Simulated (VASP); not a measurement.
# Bands of ZnCu₂SnS₄ along high-symmetry lines

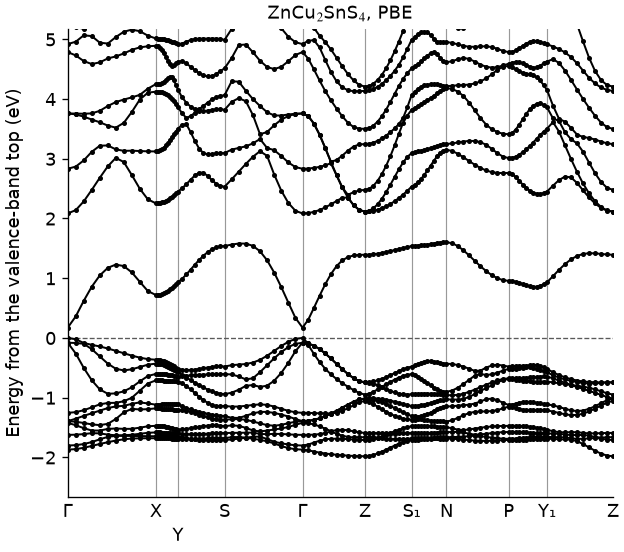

ZnCu₂SnS₄, tetragonal, space group I4̄ (No. 82); a = 5.506 Å and c = 10.992 Å. These bands were calculated in VASP with the PBE functional (6 × 6 × 6 k-points). Dots are the computed points. Zero is the top of the valence band.

Both band edges lie at Γ on this path. The gap is 0.17 eV and direct on this path, to within 0.01 eV. The uppermost set of filled bands, ten in number, spans 2.0 eV on these lines. Spin–orbit coupling is left out; with Sn in the crystal it would split and shift some of these bands, gaps included.

Cost of the run (VASP, SCF and bands, PBE, ZnCu2SnS4, 8 atoms, k-mesh 6×6×6, cutoff 400 eV): 2.2 min of wall time on 8 MPI ranks of Intel Xeon Platinum 8488C (Sapphire Rapids), shared host.
